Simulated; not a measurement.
# From PBE to G0W0: In2Se3 (layers cut from the bulk crystal), part 2 of 2

Wanted: the gap of In2Se3 (layers cut from the bulk crystal) with a many-body correction, and the time that it takes.

PBE, then G0W0 on it, plane waves, PAW. Known limits of the many-body steps: finite bands, screening cutoff and k mesh; no spin-orbit coupling in G0W0; d shells not analysed; screening cutoff under 40 eV in some runs; crude mesh.

So far. Step 2 (Relaxing the structure): The program's warnings for this run: band table not solved further. Step 3 (Bands along the symmetry lines): Over mesh and path the gap is 0.463 eV, from k = (0.150, 0.000, 0.000) to k = (0.500, 0.000, 0.000). The least direct gap found is 0.689 eV, at k = (0.500, 0.000, 0.000). The program's warnings for this run: xc potential rough in thin density.

## 4. One-shot GW

G0W0 replaces the xc potential by a self-energy built once from the orbitals of the start. Levels are corrected in the window of bands that the input names, at points of the mesh.

This step: G0W0 on PBE, plane waves, PAW.

File input.yaml:

```yaml
crystal:
  lattice:
    - [3.964323945, 0.0008273117, 0.0]
    - [-1.9830464137, 3.4329536581, 0.0]
    - [0.0, 0.0, 36.1]
  atoms:
    - { symbol: Se, position: [0.3359206535, 0.6692659313, 0.4108861016] }
    - { symbol: In, position: [0.669242487, 0.335924984, 0.4484169093] }
    - { symbol: Se, position: [0.002670878, 0.002662688, 0.5] }
    - { symbol: In, position: [0.336099269, 0.669400392, 0.5515830907] }
    - { symbol: Se, position: [0.6694211025, 0.3360594447, 0.5891138984] }
  periodic: [true, true, false]
kpoints:
  mp_grid: { grid: [6, 6, 1] }
hamiltonian:
  xc: pbe
scf:
  occupations: { method: fixed }
  convergence: { dr2_threshold: 1.0e-10 }
gw:
  n_empty_bands: 798
  ecut_chi: 80.0
  qp_bands: [v2, c2]
  qp_kpoints: band_edges
  screening: { model: contour_deformation }
```

On the command line:

```bash
$ dft run input.yaml --threads 3 --pin off --max-ram 92160MiB --backend cuda --events-out ev --progress --plain --runs-dir out --devices 1 --max-vram 13GiB  # rebuilt from the run's record
```

Numbers of over 12 decimals in the logs are rounded to 6 here.

What it wrote:

```text
GPUs: using 1 of 1 available (devices: 1).
[...]
GPU FFT provider: cuFFT
GPU libraries: cuBLAS 13.8.2, cuFFT 12.4.0, cuSOLVER 12.3.4
Crystal: 5 atoms, lattice volume = 491.356 Å³
Basis set: ecut = 420 eV, 9721 PW (Γ)
Bands: 45, of which v1, the nominal top of the filled ones, is band 37 counted from 1 (36 counted from 0)
Symmetry: 2 space group operations
[...]
k-points: 20 of 36
[...]
GPU buffer pool allocated for 177147 grid points (all kernels)
[...]
SCF iter   1: F=—  HF=-27605.298367 eV  |F-HF|=—  |Δ(HF+E_count)|=         —  Δρ=6.55e-4  dr2=2.80e-3  ethr=1.77e-3  ⟨swp⟩=6.8  Hψ=3411  notcnv=0  defer=120
[...]
SCF iter  10: F=-27605.296869 eV  HF=-27605.296869 eV  |F-HF|=2.55e-11  |Δ(HF+E_count)|=  4.37e-11  Δρ=3.30e-8  dr2=6.31e-12  ethr=1.00e-12  ⟨swp⟩=3.0  Hψ=2096  notcnv=0
SCF 1 converged in 10 iterations: F = -27605.296869 eV  dr2 = 6.31e-12
[...]
the band table was solved once the SCF had ended and its energy, with any forces and stress, was formed, with the checks that follow a solve (4605 applications of the Hamiltonian). They found nothing against the state; the energy, forces and stress were not computed again (output.eigenvalues in the input reference)
[...]
G₀W₀ screening: q 1/20
[... further progress lines ...]
[...]
SCF converged after 10 iterations
Free energy (F): -27605.296869 eV
[...]
Internal energy: -27605.296869 eV  (E = F + TS)
E sigma→0 (E₀):  -27605.296869 eV
Fermi energy:    -6.157001 eV
[...]
--- Band table (eV; the first three rows and the last of 20) ---
  k-point 0: bands = [... 33 lower, -6.2915, -6.2911, -6.1994, -6.1989, -4.6428, -3.3209, -2.8535, -0.9567 (-0.9567°), ... 4 higher]
  k-point 1: bands = [... 33 lower, -7.0990, -6.6508, -6.5838, -6.1570, -3.6658, -3.3724, -1.8351, -0.9400 (-0.9400°), ... 4 higher]
  k-point 2: bands = [... 33 lower, -7.5167, -7.1035, -6.5181, -6.2919, -5.0493, -3.1065, -2.0783, -0.4147 (-0.4147°), ... 4 higher]
  k-point 19: bands = [... 33 lower, -7.9545, -7.3300, -6.4663, -6.3777, -5.6890, -3.3601, -2.2095, -0.6077, ... 4 higher]
  ° read free of the cell's end (the report's vacuum.weakly_bound_levels)
--- G₀W₀: contour deformation, 8 samples at zero and on the imaginary axis and 2 off it, 36 q-points, 798 empty bands' worth ---
  eigenvalues of the whole cell's RPA ε∞ on this k-mesh (on a slab, of 1 + 4πα/V) = 1.2234, 4.8714, 4.8717; static W/v taken at q = 0 is 0.395470
  gw.qp_kpoints: band_edges: 20 of 20 stored k-points solved, in 1 pass; an edge of the gap read off the rows below is read off those points alone
    ik  band        ε_KS         Σx   Σc(E_QP)       V_xc       Z   E_QP_lin       E_QP  E_QP is
     0    36     -6.1994   -18.0154     1.8041   -15.7962  0.6843    -6.6499    -6.6145  root
     0    37     -6.1989   -18.0156     1.8039   -15.7966  0.6844    -6.6493    -6.6139  root
     0    38     -4.6428   -11.0108    -2.7441   -14.0185  0.7137    -4.3712    -4.3791  root
     0    39     -3.3209   -10.0309    -3.6458   -14.0670  0.7188    -2.9070    -2.9306  root
     1    36     -6.5838   -17.5769     1.9501   -15.1922  0.6745    -7.0605    -7.0185  root
     1    37     -6.1570   -17.8259     1.7619   -15.6606  0.6862    -6.5915    -6.5603  root
     1    38     -3.6658   -11.4004    -3.2611   -15.0002  0.7006    -3.3119    -3.3270  root
     1    39     -3.3724   -10.3144    -3.6278   -14.2886  0.7053    -3.0107    -3.0261  root
     2    36     -6.5181   -17.2113     2.0148   -14.7591  0.6720    -6.9942    -6.9556  root
     2    37     -6.2919   -17.7604     1.8061   -15.5410  0.6844    -6.7352    -6.7053  root
     2    38     -5.0493   -10.2239    -2.9391   -13.3838  0.7132    -4.8234    -4.8285  root
     2    39     -3.1065   -10.3900    -3.8373   -14.6068  0.6972    -2.7056    -2.7270  root
     3    36     -6.4664   -17.3699     1.9997   -14.9346  0.6724    -6.9399    -6.9019  root
     3    37     -6.3776   -17.7533     1.8369   -15.4985  0.6824    -6.8262    -6.7955  root
     3    38     -5.6889   -10.5577    -2.5303   -13.2554  0.7112    -5.5189    -5.5215  root
     3    39     -3.3600    -9.7523    -3.7867   -13.8885  0.7034    -2.9925    -3.0105  root
     4    36     -6.5842   -17.5768     1.9501   -15.1920  0.6745    -7.0608    -7.0189  root
     4    37     -6.1572   -17.8254     1.7620   -15.6600  0.6862    -6.5918    -6.5606  root
     4    38     -3.6650   -11.4004    -3.2613   -15.0006  0.7006    -3.3111    -3.3262  root
     4    39     -3.3731   -10.3146    -3.6277   -14.2885  0.7053    -3.0114    -3.0268  root
     5    36     -6.9018   -17.0643     2.0484   -14.5754  0.6688    -7.3811    -7.3423  root
     5    37     -6.3473   -17.3410     1.9167   -14.9974  0.6785    -6.8085    -6.7741  root
     5    38     -3.7912   -11.2013    -3.3167   -14.8259  0.6984    -3.4712    -3.4834  root
     5    39     -3.2132   -11.0020    -3.7070   -15.0842  0.6954    -2.8175    -2.8380  root
     6    36     -7.0577   -16.7594     2.0820   -14.2400  0.6706    -7.5403    -7.4950  root
     6    37     -6.4504   -17.4668     1.9426   -15.0942  0.6765    -6.9159    -6.8803  root
     6    38     -4.5935   -11.0381    -2.9058   -14.1946  0.7062    -4.3358    -4.3428  root
     6    39     -3.1855   -10.6502    -3.7430   -14.7531  0.6924    -2.8072    -2.8257  root
     7    36     -7.0575   -16.7594     2.0820   -14.2400  0.6706    -7.5401    -7.4948  root
     7    37     -6.4505   -17.4667     1.9427   -15.0941  0.6765    -6.9160    -6.8804  root
     7    38     -4.5933   -11.0375    -2.9061   -14.1943  0.7062    -4.3356    -4.3426  root
     7    39     -3.1855   -10.6508    -3.7430   -14.7537  0.6925    -2.8071    -2.8256  root
     8    36     -6.9017   -17.0642     2.0484   -14.5752  0.6688    -7.3811    -7.3422  root
     8    37     -6.3473   -17.3409     1.9168   -14.9973  0.6785    -6.8085    -6.7741  root
     8    38     -3.7905   -11.2009    -3.3171   -14.8259  0.6984    -3.4704    -3.4826  root
     8    39     -3.2136   -11.0024    -3.7068   -15.0843  0.6954    -2.8179    -2.8384  root
     9    36     -6.5839   -17.5769     1.9501   -15.1922  0.6745    -7.0605    -7.0186  root
     9    37     -6.1571   -17.8257     1.7619   -15.6604  0.6862    -6.5916    -6.5604  root
     9    38     -3.6656   -11.4004    -3.2612   -15.0003  0.7006    -3.3116    -3.3268  root
     9    39     -3.3726   -10.3145    -3.6278   -14.2886  0.7053    -3.0109    -3.0263  root
[...]
17    36     -7.0576   -16.7592     2.0820   -14.2399  0.6706    -7.5402    -7.4950  root
    17    37     -6.4502   -17.4671     1.9425   -15.0947  0.6765    -6.9156    -6.8801  root
    17    38     -4.5942   -11.0380    -2.9055   -14.1941  0.7062    -4.3366    -4.3436  root
    17    39     -3.1854   -10.6500    -3.7431   -14.7530  0.6925    -2.8070    -2.8255  root
    18    36     -7.0577   -16.7593     2.0820   -14.2400  0.6706    -7.5403    -7.4950  root
    18    37     -6.4503   -17.4669     1.9426   -15.0944  0.6765    -6.9158    -6.8802  root
    18    38     -4.5937   -11.0382    -2.9057   -14.1945  0.7062    -4.3361    -4.3431  root
    18    39     -3.1855   -10.6500    -3.7431   -14.7530  0.6925    -2.8071    -2.8256  root
    19    36     -6.4663   -17.3700     1.9996   -14.9348  0.6724    -6.9398    -6.9019  root
    19    37     -6.3777   -17.7532     1.8370   -15.4983  0.6824    -6.8262    -6.7956  root
    19    38     -5.6890   -10.5577    -2.5302   -13.2553  0.7112    -5.5190    -5.5216  root
    19    39     -3.3601    -9.7522    -3.7867   -13.8884  0.7034    -2.9926    -3.0106  root
```

Run time: 4.3 min. Hardware: 1 × NVIDIA H100 80GB HBM3 (shared by 6 runs) with 3 threads of AMD EPYC 7R13 (Zen 3), shared host; peak memory 6.3 GiB.

Numbers from this step:

- bands summed: 835
- plane waves in the screening matrix: 767
- q-points in the mesh: 36
- G0W0 gap over the corrected points: 1.038 eV
- k of the valence top: 0, 0.1667, 0
- k of the conduction bottom: -0.5, 0, 0
- starting gap on the mesh: 0.4677 eV
- Z at the valence top: 0.6862
- Z at the conduction bottom: 0.7112
- least direct G0W0 gap over the corrected points: 1.274 eV

Over all 20 irreducible mesh points the G0W0 gap is 1.038 eV, from k = (0.000, 0.167, 0.000) to k = (-0.500, 0.000, 0.000). The PBE gap of this run on the mesh is 0.468 eV. The two states that bound the G0W0 gap lie that far apart at the start, so the correction of the gap is 1.038 − 0.468 = +0.570 eV.

Labels follow the order of the start: v1 is the top filled band, c1 the lowest empty one; levels that stay degenerate share a row, the window can cut a multiplet, doubted levels are not marked in this list, bands outside the window were not corrected, and the list may be a part of the corrected levels. Levels before and after the correction, in eV, zero at the valence-band top of each column:

|  | conduction bottom | valence top |
| --- | --- | --- |
| Kohn-Sham | 0.47 | 0.00 |
| G0W0 | 1.04 | 0.00 |

|  | level | occupation | energy (eV) |
| --- | --- | --- | --- |
| Kohn-Sham | (0 0.167 0) v2 | 2 | -0.427 |
| Kohn-Sham | (0 0.167 0) v1 | 2 | 0.000 |
| Kohn-Sham | (0 0.167 0) c1 | 0 | 2.491 |
| Kohn-Sham | (0 0.167 0) c2 | 0 | 2.785 |
| Kohn-Sham | (-0.5 0 0) v2 | 2 | -0.309 |
| Kohn-Sham | (-0.5 0 0) v1 | 2 | -0.221 |
| Kohn-Sham | (-0.5 0 0) c1 | 0 | 0.468 |
| Kohn-Sham | (-0.5 0 0) c2 | 0 | 2.797 |
| G0W0 | (0 0.167 0) v2 | 2 | -0.458 |
| G0W0 | (0 0.167 0) v1 | 2 | 0.000 |
| G0W0 | (0 0.167 0) c1 | 0 | 3.233 |
| G0W0 | (0 0.167 0) c2 | 0 | 3.534 |
| G0W0 | (-0.5 0 0) v2 | 2 | -0.341 |
| G0W0 | (-0.5 0 0) v1 | 2 | -0.236 |
| G0W0 | (-0.5 0 0) c1 | 0 | 1.038 |
| G0W0 | (-0.5 0 0) c2 | 0 | 3.549 |

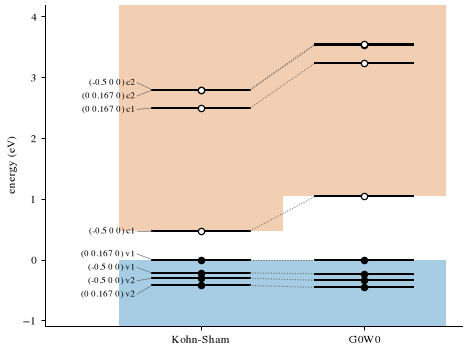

Levels before and after the correction. Shaded: valence and conduction bands. Filled marks are occupied levels, open marks empty ones.

The parts of the quasiparticle energy for the two states that bound the G0W0 gap, in eV on the run's own scale (QP = start + Σx + Σc − Vxc, with Σc at the quasiparticle energy):

| edge | k | band | start | Σx | Σc | Vxc | Z | QP |
| --- | --- | --- | --- | --- | --- | --- | --- | --- |
| valence top | (0.000, 0.167, 0.000) | 37 | −6.157 | −17.826 | 1.762 | −15.661 | 0.686 | −6.560 |
| conduction bottom | (-0.500, 0.000, 0.000) | 38 | −5.689 | −10.558 | −2.530 | −13.255 | 0.711 | −5.522 |

## 5. Spin-orbit coupling

This run has two-component orbitals with spin-orbit coupling.

This step: DFT, PBE with spin-orbit coupling, plane waves, PAW.

input.yaml, the sections that differ from step 4:

```yaml
kpoints:
  mp_grid: { grid: [6, 6, 1] }
  band_path:
    path:
      - [0, 0, 0]
      - [0.5, 0, 0]
      - [0.3333333333333, 0.3333333333333, 0]
      - [0, 0, 0]
    npoints: 10
scf:
  occupations: { method: fermi_dirac, width: 0.02 }
  n_extra_bands: 10
magnetization:
  noncollinear: true
  spin_orbit: true
output:
  eigenvalues: true
  forces: true
  stress: true
# crystal, hamiltonian: as in step 4
# gw: removed
```

What it wrote:

```text
[...]
GPUs: using 1 of 1 available (devices: 1).
[...]
non-collinear run that drives no moment, with spin-orbit: no starting moment large enough to seed its density (crystal.atoms[].spin), no starting occupations that ask for one, no magnetisation constraint and no magnetic field, so the semilocal B_xc is pinned to zero
[...]
GPU FFT provider: cuFFT
GPU libraries: cuBLAS 13.8.2, cuFFT 12.4.0, cuSOLVER 12.3.4
Crystal: 5 atoms, lattice volume = 491.356 Å³
Basis set: ecut = 420 eV, 9721 PW (Γ), exchange–correlation on 54×54×486 points (8 copies of the dense FFT grid, shifted against one another)
Bands: 84, of which v1, the nominal top of the filled ones, is band 74 counted from 1 (73 counted from 0)
Symmetry: 2 space group operations + 2 with time reversal
[...]
k-points: 20 of 36
Projection manifold: j_resolved (fully-relativistic pseudo-atomic orbitals)
[...]
GPU buffer pool allocated for 177147 grid points (all kernels)
[...]
SCF iter   1: F=—  HF=-27610.358846 eV  |F-HF|=—  |Δ(HF+E_count)|=         —  Δρ=1.71e-2  dr2=2.60e0  dr2_m=0.00e0 (ungated)  ethr=3.10e-3  |M|=0.00e0 ∫|m|=0.00e0 μB  |m|>n=0.0e0 m-floor=0.0e0 τ_xc=0.0e0  β_m=0.30  ⟨swp⟩=12.7  Hψ=5494  notcnv=0
[...]
spin=Noncollinear: Resta preconditioning applied to the charge; magnetization (m_x, m_y, m_z) channels mix plain (no charge-response kernel on spin).
[...]
SCF converged after 9 iterations
Magnetization: |M| = 0.0000 μB,  M = (+0.0000, +0.0000, +0.0000) μB
Absolute magnetization: 0.0000 μB (∫|m|)
  site 0: m = (+0.0000, +0.0000, +0.0000) μB, |m| = 0.0000 μB  (R = 1.10 Å)
  site 1: m = (+0.0000, +0.0000, +0.0000) μB, |m| = 0.0000 μB  (R = 1.10 Å)
  site 2: m = (+0.0000, +0.0000, +0.0000) μB, |m| = 0.0000 μB  (R = 1.22 Å)
  site 3: m = (+0.0000, +0.0000, +0.0000) μB, |m| = 0.0000 μB  (R = 1.10 Å)
  site 4: m = (+0.0000, +0.0000, +0.0000) μB, |m| = 0.0000 μB  (R = 1.10 Å)
Free energy (F): -27609.633257 eV
[...]
Internal energy: -27609.633254 eV  (E = F + TS)
E sigma→0 (E₀):  -27609.633256 eV
Entropy (-TS):   -0.000003 eV (-0.001 meV/atom)
Fermi energy:    -5.880986 eV
[...]
--- Forces (eV/Å), atoms counted from 1 ---
  atom   1  Se     0.00008082     0.00009853    -0.10284902
  atom   2  In     0.00012344     0.00011642    -0.06430729
  atom   3  Se     0.00000000     0.00000000     0.00000000
  atom   4  In    -0.00012344    -0.00011642     0.06430729
  atom   5  Se    -0.00008082    -0.00009853     0.10284902
  max |Σ_I F_I| component: 1.36e-20 eV/Å
--- 2D stress c σ (N/m, compression-positive) ---
        1.710480       0.001172       0.000000
        0.001172       1.708225       0.000000
        0.000000       0.000000       0.000000
  P = ½ c Tr σ = 1.7094 N/m
--- Band table (eV; the first three rows and the last of 20) ---
  k-point 0: bands = [... 70 lower, -6.1447, -6.1447, -6.0622, -6.0622, -4.6266, -4.6266, -3.3142, -3.3142, ... 6 higher]
  k-point 1: bands = [... 70 lower, -6.5046, -6.5046, -6.1406, -6.1406, -3.6575, -3.6575, -3.3678, -3.3678, ... 6 higher]
  k-point 2: bands = [... 70 lower, -6.5540, -6.5540, -6.2446, -6.2446, -5.0436, -5.0436, -3.0977, -3.0977, ... 6 higher]
  k-point 19: bands = [... 70 lower, -6.5530, -6.5530, -6.2899, -6.2899, -5.6803, -5.6803, -3.3502, -3.3502, ... 6 higher]
```

Run time: 19 s. Hardware: 1 × NVIDIA H100 80GB HBM3 (shared by 6 runs) with 3 threads; peak memory 2 GiB.

This step gave:

| Quantity | Value |
| --- | --- |
| filled bands | 74 |
| gap | 0.3816 eV |
| valence top at | Γ |
| conduction bottom at | M |
| least direct gap | 0.6094 eV |
| cell height | 36.1 Å |
| thickness between outer atoms | 6.434 Å |
| ionisation potential (top face) | 6.062 eV |
| electron affinity (top face) | 5.681 eV |

Over mesh and path the gap is 0.382 eV, from k = Γ to k = (0.500, 0.000, 0.000). The least direct gap found is 0.609 eV, at k = (0.500, 0.000, 0.000). PBE+SOC against PBE: 0.382 − 0.463 = −0.081 eV. Mesh, set of files and cutoff are the same, but the valence top lies at another k point, so this need not be the shift of one pair of states.

## 6. Side by side

Each gap is the least one over the points named; times are wall times on shared hosts, not benchmarks. A G0W0 time includes the run's own self-consistent start. Rows marked * are further runs, not shown as steps, whose inputs differ from the G0W0 step on the same start in the columns given; solver thresholds can differ too. Rows marked ? have an edge level that the program doubts. Symmetry makes (0.500, 0.000, 0.000) and (-0.500, 0.000, 0.000) one point.

| level | mesh | files, cutoff | bands summed, screening | points | gap (eV) | valence top | conduction bottom | least direct gap (eV) | time |
| --- | --- | --- | --- | --- | --- | --- | --- | --- | --- |
| PBE | 6×6×1 | soft_2 PAW, 420 eV | - | mesh and path | 0.463 | (0.150, 0.000, 0.000) | (0.500, 0.000, 0.000) | 0.689 | 14 s |
| PBE+SOC | 6×6×1 | soft_2 PAW, 420 eV | - | mesh and path | 0.382 | Γ | (0.500, 0.000, 0.000) | 0.609 | 19 s |
| G0W0@PBE*? | 6×6×1 | soft_2 PAW, 420 eV | 168, 24 eV | all 20 irreducible mesh points | 1.055 | (0.000, 0.167, 0.000) | (-0.500, 0.000, 0.000) | 1.316 | 42 s |
| G0W0@PBE* | 6×6×1 | soft_2 PAW, 420 eV | 408, 48 eV | all 20 irreducible mesh points | 1.011 | (0.000, 0.167, 0.000) | (-0.500, 0.000, 0.000) | 1.256 | 2 min |
| G0W0@PBE | 6×6×1 | soft_2 PAW, 420 eV | 835, 80 eV | all 20 irreducible mesh points | 1.038 | (0.000, 0.167, 0.000) | (-0.500, 0.000, 0.000) | 1.274 | 4.3 min |
| G0W0@PBE* | 3×3×1 | soft_2 PAW, 420 eV | 408, 48 eV | all 5 irreducible mesh points | 1.523 | Γ | (0.333, 0.000, 0.000) | 1.560 | 19 s |

## 7. Results

```yaml
pbe_gap_over_mesh_and_path: 0.463 eV, from k = (0.150, 0.000, 0.000) to k = (0.500, 0.000, 0.000)
g0w0_pbe_gap_over_all_20_irreducible_mesh_points: 1.038 eV, from k = (0.000, 0.167, 0.000) to k = (-0.500, 0.000, 0.000)
pbe_soc_gap_over_mesh_and_path: 0.382 eV
gw_settings: 6×6×1 mesh, 798 empty bands, screening to 80 eV
known_limits: finite bands, screening cutoff and k mesh; no spin-orbit coupling in G0W0; d shells not analysed; screening cutoff under 40 eV in some runs; crude mesh
```

In words: Over all 20 irreducible mesh points the G0W0 gap is 1.038 eV, from k = (0.000, 0.167, 0.000) to k = (-0.500, 0.000, 0.000). The PBE gap of this run on the mesh is 0.468 eV. The two states that bound the G0W0 gap lie that far apart at the start, so the correction of the gap is 1.038 − 0.468 = +0.570 eV. The valence state moves by −6.560 − (−6.157) = −0.403 eV and the conduction state by −5.522 − (−5.689) = +0.167 eV, on the run's own scale; how far single levels stand from their limit in bands is not shown. Over mesh and path, PBE puts the valence top at k = (0.150, 0.000, 0.000), where no G0W0 correction was computed. The G0W0 gap over the whole zone is therefore not known from this run; at its settings it can only be equal to or under the 1.038 eV found, and no correction is carried over from another point. For the start itself the gap is 0.463 eV over mesh and path and 0.468 eV on the mesh of the G0W0 run. From 168 bands and 24 eV to 835 bands and 80 eV the gap moves by 1.038 − 1.055 = −0.017 eV (rung by rung 1.055, 1.011, 1.038 eV); bands and screening cutoff rise together, so their parts are not told apart. An edge row is in doubt in the run with 168 bands, so no limit is drawn and it is not known. With the 3×3×1 mesh in place of the 6×6×1 mesh and all else as in the G0W0@PBE row with 408 bands, the gap differs by 1.523 − 1.011 = +0.512 eV, and that of the start by 1.119 − 0.468 = +0.651 eV; an edge lies at another k point, so this need not be the shift of one pair of states. PBE+SOC against PBE: 0.382 − 0.463 = −0.081 eV. Mesh, set of files and cutoff are the same, but the valence top lies at another k point, so this need not be the shift of one pair of states. What spin-orbit coupling does to the G0W0 levels was not computed, so no sum with the G0W0 gap is formed. The G0W0 runs are scalar-relativistic. One-shot GW is known to converge slowly in bands for compounds with shallow d shells. The cell holds In; the filling of the d shell and its place against the gap were not analysed here. G0W0 is shown with one set of atomic data (soft_2 PAW), so the error from the files is not known here. A screening cutoff under 40 eV is crude: G0W0@PBE with 168 bands at 24 eV. The 3×3×1 mesh is crude for this cell: the images of its supercell lie only 12 Å apart.

[Paths, hosts, dates, memory and timing lines, banners, echoed tables and standing remarks are left out of the program output.]

[Logs are printed without paths, hosts, clocks, repeated set-up lines and the standing remarks that a program may print on its own settings, such as how far it seeks lower states.]

[Runs of the session that timed out or met a known fault of the program may be left out.]

[Cells called generated may have been cut or substituted from an entry of the Crystallography Open Database or the Materials Project.]

[Hosts, paths, dates, database ids (printed as entryN), source tags and the programs' standing remarks are cut or masked in the printed files.]
